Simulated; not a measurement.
Molecular dynamics, with input and output: C$_{2}$H$_{7}$Cl$_{2}$InO (part 1 of 2)

- system: C$_{2}$H$_{7}$Cl$_{2}$InO, SMILES C[OH+][In-]([CH3])([Cl])[Cl]
- method: RKS revPBE-d3bjatm/def2-SVP

The geometry comes from this level: PBE0-D4/def2-TZVP. Figures and captions count atoms from 1; the log counts them from 0 in places.

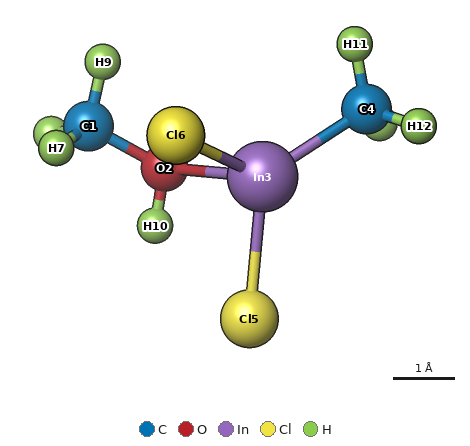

Figure 1. The input geometry (ball-and-stick view, seen at a tilt; atoms are numbered from 1 in the order of the input). Sticks mark near contacts.

**Input file**
```yaml
crystal:
  periodic: [false, false, false]
  atoms:
    - {symbol: C, position_ang: [1.386586, 0.383856, 1.717646]}
    - {symbol: O, position_ang: [1.206086, -0.021199, 0.356799]}
    - {symbol: In, position_ang: [-0.687030, 0.483212, -0.882149]}
    - {symbol: C, position_ang: [-1.721600, -1.330786, -1.286954]}
    - {symbol: Cl, position_ang: [0.892255, 1.410968, -2.389086]}
    - {symbol: Cl, position_ang: [-1.483719, 2.131627, 0.589358]}
    - {symbol: H, position_ang: [1.244002, 1.459624, 1.829441]}
    - {symbol: H, position_ang: [2.379898, 0.087967, 2.058737]}
    - {symbol: H, position_ang: [0.633773, -0.136497, 2.305945]}
    - {symbol: H, position_ang: [1.863180, 0.410193, -0.207965]}
    - {symbol: H, position_ang: [-2.249360, -1.657795, -0.392034]}
    - {symbol: H, position_ang: [-2.439633, -1.165741, -2.089687]}
    - {symbol: H, position_ang: [-1.004036, -2.090130, -1.595251]}
basis:
  gaussian: {orbitals: def2-SVP}
hamiltonian: {xc: {name: revPBE}, dispersion: d3bjatm}
md: {timestep: 2 fs, n_steps: 50, ensemble: nvt_langevin, temperature: 700, initial_velocities: maxwell_boltzmann, friction: 0.01, seed: 133}
```

Launched with:
```bash
dft run in.yaml --threads 4 --pin off --events-out ev --progress --plain --max-ram 11315MiB
```

**What the program printed**
```
Functional definition: revPBE
  name "revPBE"
  cite "Zhang & Yang, Phys. Rev. Lett. 80, 890 (1998) doi:10.1103/PhysRevLett.80.890"
  cite "Perdew, Burke & Ernzerhof, Phys. Rev. Lett. 77, 3865 (1996) doi:10.1103/PhysRevLett.77.3865"
  parameter kappa = 1.245
  parameter beta = 0.06672455060314922
  exchange = pbe_x(kappa = kappa, mu = beta*pi^2/3)
  correlation = pbe_c(beta = beta)
1571 factors; their error is unknown
mean field evaluation 1: about -34429.1850 eV, gradient 7.2e1 eV
mean field evaluation 2: about -34406.3530 eV, gradient 1.1e2 eV
mean field evaluation 4: about -34441.5983 eV, gradient 9.7e0 eV
mean field evaluation 8: about -34441.8014 eV, gradient 3.0e-1 eV
mean field evaluation 16: about -34441.7435 eV, gradient 1.3e-4 eV
mean field -34441.74351725 eV, -1265.7107288066 hartree, gradient 6.8e-5 eV, S^2 0.000000; 0 other end points of the search recorded, 0 dependent functions left out
the calculation of the forces begins
reference -34441.74358347 eV, -1265.7107312401 hartree; 41, 41 occupied and 98, 98 virtual orbitals, 1571 factors
md step     0: t =     0.00 fs  T =   646.2 K  F+E_penalty+E_count = -34442.46981147 eV  E_kin = 1.085784 eV  (28 SCF iters)
these checks for a lower state are left out or cut short: starts, cluster_reference, orbital_swaps, neighbouring_geometries, increment
1571 factors; their error is unknown
mean field -34441.35130550 eV, -1265.6963152907 hartree, gradient 2.5e-5 eV, S^2 0.000000; 0 other end points of the search recorded, 0 dependent functions left out
the calculation of the forces begins
reference -34441.35137118 eV, -1265.6963177043 hartree; 41, 41 occupied and 98, 98 virtual orbitals, 1571 factors
md step     1: t =     2.00 fs  T =   473.6 K  F+E_penalty+E_count = -34442.08162507 eV  E_kin = 0.795893 eV  (27 SCF iters, 5 dispersion substeps)
[... from here on the SCF iterations and repeated set-up lines of each step are left out, up to the last step ...]
md step     2: t =     4.00 fs  T =   459.1 K  F+E_penalty+E_count = -34442.09505662 eV  E_kin = 0.771418 eV  (29 SCF iters, 5 dispersion substeps)
md step     3: t =     6.00 fs  T =   398.0 K  F+E_penalty+E_count = -34441.90881523 eV  E_kin = 0.668793 eV  (30 SCF iters, 5 dispersion substeps)
md step     4: t =     8.00 fs  T =   444.6 K  F+E_penalty+E_count = -34442.00795995 eV  E_kin = 0.747087 eV  (29 SCF iters, 5 dispersion substeps)
md step     5: t =    10.00 fs  T =   509.9 K  F+E_penalty+E_count = -34442.12910763 eV  E_kin = 0.856820 eV  (29 SCF iters, 5 dispersion substeps)
md step     6: t =    12.00 fs  T =   513.6 K  F+E_penalty+E_count = -34442.15212222 eV  E_kin = 0.863094 eV  (29 SCF iters, 5 dispersion substeps)
md step     7: t =    14.00 fs  T =   414.8 K  F+E_penalty+E_count = -34441.94993336 eV  E_kin = 0.696955 eV  (29 SCF iters, 5 dispersion substeps)
md step     8: t =    16.00 fs  T =   336.5 K  F+E_penalty+E_count = -34441.84299855 eV  E_kin = 0.565373 eV  (29 SCF iters, 5 dispersion substeps)
md step     9: t =    18.00 fs  T =   381.5 K  F+E_penalty+E_count = -34441.86281712 eV  E_kin = 0.641052 eV  (29 SCF iters, 5 dispersion substeps)
md step    10: t =    20.00 fs  T =   423.7 K  F+E_penalty+E_count = -34441.81058537 eV  E_kin = 0.711907 eV  (29 SCF iters, 5 dispersion substeps)
md step    11: t =    22.00 fs  T =   496.2 K  F+E_penalty+E_count = -34442.09691250 eV  E_kin = 0.833863 eV  (29 SCF iters, 5 dispersion substeps)
md step    12: t =    24.00 fs  T =   569.2 K  F+E_penalty+E_count = -34441.96599409 eV  E_kin = 0.956545 eV  (28 SCF iters, 5 dispersion substeps)
md step    13: t =    26.00 fs  T =   524.3 K  F+E_penalty+E_count = -34441.91759314 eV  E_kin = 0.880993 eV  (30 SCF iters, 5 dispersion substeps)
md step    14: t =    28.00 fs  T =   483.5 K  F+E_penalty+E_count = -34441.95893788 eV  E_kin = 0.812484 eV  (30 SCF iters, 5 dispersion substeps)
md step    15: t =    30.00 fs  T =   440.5 K  F+E_penalty+E_count = -34441.81403424 eV  E_kin = 0.740130 eV  (29 SCF iters, 5 dispersion substeps)
md step    16: t =    32.00 fs  T =   416.0 K  F+E_penalty+E_count = -34441.83227128 eV  E_kin = 0.699086 eV  (29 SCF iters, 5 dispersion substeps)
md step    17: t =    34.00 fs  T =   476.2 K  F+E_penalty+E_count = -34441.98770944 eV  E_kin = 0.800181 eV  (30 SCF iters, 5 dispersion substeps)
md step    18: t =    36.00 fs  T =   419.5 K  F+E_penalty+E_count = -34441.88130520 eV  E_kin = 0.704879 eV  (30 SCF iters, 5 dispersion substeps)
md step    19: t =    38.00 fs  T =   342.0 K  F+E_penalty+E_count = -34441.83107618 eV  E_kin = 0.574708 eV  (30 SCF iters, 5 dispersion substeps)
md step    20: t =    40.00 fs  T =   330.4 K  F+E_penalty+E_count = -34441.75057740 eV  E_kin = 0.555132 eV  (29 SCF iters, 5 dispersion substeps)
md step    21: t =    42.00 fs  T =   410.0 K  F+E_penalty+E_count = -34442.00287065 eV  E_kin = 0.688934 eV  (29 SCF iters, 5 dispersion substeps)
md step    22: t =    44.00 fs  T =   355.1 K  F+E_penalty+E_count = -34441.83169711 eV  E_kin = 0.596663 eV  (30 SCF iters, 5 dispersion substeps)
md step    23: t =    46.00 fs  T =   449.8 K  F+E_penalty+E_count = -34442.04068516 eV  E_kin = 0.755805 eV  (30 SCF iters, 5 dispersion substeps)
md step    24: t =    48.00 fs  T =   313.1 K  F+E_penalty+E_count = -34441.69879100 eV  E_kin = 0.526113 eV  (29 SCF iters, 5 dispersion substeps)
md step    25: t =    50.00 fs  T =   317.8 K  F+E_penalty+E_count = -34441.76882929 eV  E_kin = 0.534041 eV  (29 SCF iters, 5 dispersion substeps)
md step    26: t =    52.00 fs  T =   332.2 K  F+E_penalty+E_count = -34441.71075371 eV  E_kin = 0.558280 eV  (29 SCF iters, 5 dispersion substeps)
md step    27: t =    54.00 fs  T =   322.8 K  F+E_penalty+E_count = -34441.69623629 eV  E_kin = 0.542467 eV  (29 SCF iters, 5 dispersion substeps)
md step    28: t =    56.00 fs  T =   388.4 K  F+E_penalty+E_count = -34441.82528326 eV  E_kin = 0.652665 eV  (29 SCF iters, 5 dispersion substeps)
md step    29: t =    58.00 fs  T =   455.3 K  F+E_penalty+E_count = -34441.85272307 eV  E_kin = 0.765031 eV  (30 SCF iters, 5 dispersion substeps)
md step    30: t =    60.00 fs  T =   371.1 K  F+E_penalty+E_count = -34441.69269569 eV  E_kin = 0.623553 eV  (30 SCF iters, 5 dispersion substeps)
md step    31: t =    62.00 fs  T =   436.5 K  F+E_penalty+E_count = -34441.86998950 eV  E_kin = 0.733436 eV  (29 SCF iters, 5 dispersion substeps)
md step    32: t =    64.00 fs  T =   482.8 K  F+E_penalty+E_count = -34441.89562832 eV  E_kin = 0.811322 eV  (29 SCF iters, 5 dispersion substeps)
md step    33: t =    66.00 fs  T =   358.5 K  F+E_penalty+E_count = -34441.50607720 eV  E_kin = 0.602458 eV  (30 SCF iters, 5 dispersion substeps)
md step    34: t =    68.00 fs  T =   607.1 K  F+E_penalty+E_count = -34442.06282775 eV  E_kin = 1.020209 eV  (29 SCF iters, 5 dispersion substeps)
md step    35: t =    70.00 fs  T =   496.9 K  F+E_penalty+E_count = -34441.59216852 eV  E_kin = 0.834973 eV  (30 SCF iters, 5 dispersion substeps)
md step    36: t =    72.00 fs  T =   573.2 K  F+E_penalty+E_count = -34441.67006618 eV  E_kin = 0.963229 eV  (30 SCF iters, 5 dispersion substeps)
md step    37: t =    74.00 fs  T =   606.0 K  F+E_penalty+E_count = -34441.70031557 eV  E_kin = 1.018229 eV  (30 SCF iters, 5 dispersion substeps)
md step    38: t =    76.00 fs  T =   645.4 K  F+E_penalty+E_count = -34441.76597633 eV  E_kin = 1.084541 eV  (29 SCF iters, 5 dispersion substeps)
md step    39: t =    78.00 fs  T =   493.8 K  F+E_penalty+E_count = -34441.24709668 eV  E_kin = 0.829817 eV  (29 SCF iters, 5 dispersion substeps)
md step    40: t =    80.00 fs  T =   694.9 K  F+E_penalty+E_count = -34441.80922750 eV  E_kin = 1.167615 eV  (32 SCF iters, 5 dispersion substeps)
md step    41: t =    82.00 fs  T =   546.8 K  F+E_penalty+E_count = -34441.46661865 eV  E_kin = 0.918763 eV  (30 SCF iters, 5 dispersion substeps)
md step    42: t =    84.00 fs  T =   625.1 K  F+E_penalty+E_count = -34441.68400606 eV  E_kin = 1.050361 eV  (30 SCF iters, 5 dispersion substeps)
md step    43: t =    86.00 fs  T =   677.2 K  F+E_penalty+E_count = -34441.82529829 eV  E_kin = 1.137917 eV  (30 SCF iters, 5 dispersion substeps)
md step    44: t =    88.00 fs  T =   584.6 K  F+E_penalty+E_count = -34441.56360902 eV  E_kin = 0.982350 eV  (29 SCF iters, 5 dispersion substeps)
md step    45: t =    90.00 fs  T =   650.2 K  F+E_penalty+E_count = -34441.70383780 eV  E_kin = 1.092501 eV  (29 SCF iters, 5 dispersion substeps)
md step    46: t =    92.00 fs  T =   582.0 K  F+E_penalty+E_count = -34441.51898620 eV  E_kin = 0.977923 eV  (30 SCF iters, 5 dispersion substeps)
md step    47: t =    94.00 fs  T =   717.2 K  F+E_penalty+E_count = -34441.68565151 eV  E_kin = 1.205090 eV  (30 SCF iters, 5 dispersion substeps)
md step    48: t =    96.00 fs  T =   666.2 K  F+E_penalty+E_count = -34441.41133935 eV  E_kin = 1.119522 eV  (29 SCF iters, 5 dispersion substeps)
md step    49: t =    98.00 fs  T =   734.6 K  F+E_penalty+E_count = -34441.66268589 eV  E_kin = 1.234392 eV  (30 SCF iters, 5 dispersion substeps)
these checks for a lower state are left out or cut short: starts, cluster_reference, orbital_swaps, neighbouring_geometries, increment
1571 factors; their error is unknown
mean field -34440.55444517 eV, -1265.6670312138 hartree, gradient 1.1e-5 eV, S^2 0.000000; 0 other end points of the search recorded, 0 dependent functions left out
the calculation of the forces begins
reference -34440.55451027 eV, -1265.6670336060 hartree; 41, 41 occupied and 98, 98 virtual orbitals, 1571 factors
1571 factors; their error is unknown
mean field evaluation 416: about -34439.2007 eV, gradient 2.5e1 eV
mean field -34440.55444517 eV, -1265.6670312138 hartree, gradient 1.1e-5 eV, S^2 0.000000; 1 other end points of the search recorded, 0 dependent functions left out
the calculation of the forces begins
reference -34440.55451027 eV, -1265.6670336060 hartree; 41, 41 occupied and 98, 98 virtual orbitals, 1571 factors
md step    50: t =   100.00 fs  T =   547.1 K  F+E_penalty+E_count = -34441.28376487 eV  E_kin = 0.919340 eV  (30 SCF iters, 5 dispersion substeps)
```

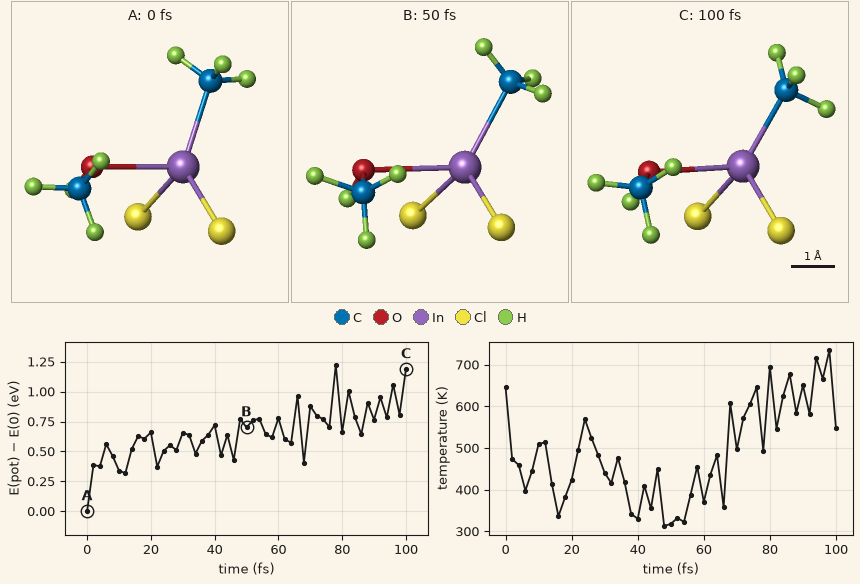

Figure 2. Frames of the molecular dynamics (ball-and-stick, seen at a tilt) above the curves, on which the letters mark them. The trajectory kept here has 51 frames over 100 fs. The temperature starts at 646 K, ranges from 313 to 735 K and averages 535 K over the second half. The potential energy ends 1.186 eV above its first value. After an unweighted best fit of the last frame on the first, the root-mean-square displacement is 0.81 Å, and H13 has moved furthest (1.76 Å).

The run behind this (13 atoms in its input) took 2.4 min (wall time) on 4 threads of Intel Xeon Platinum 8259CL. The host was shared, so the time is rough. The program was a development build.
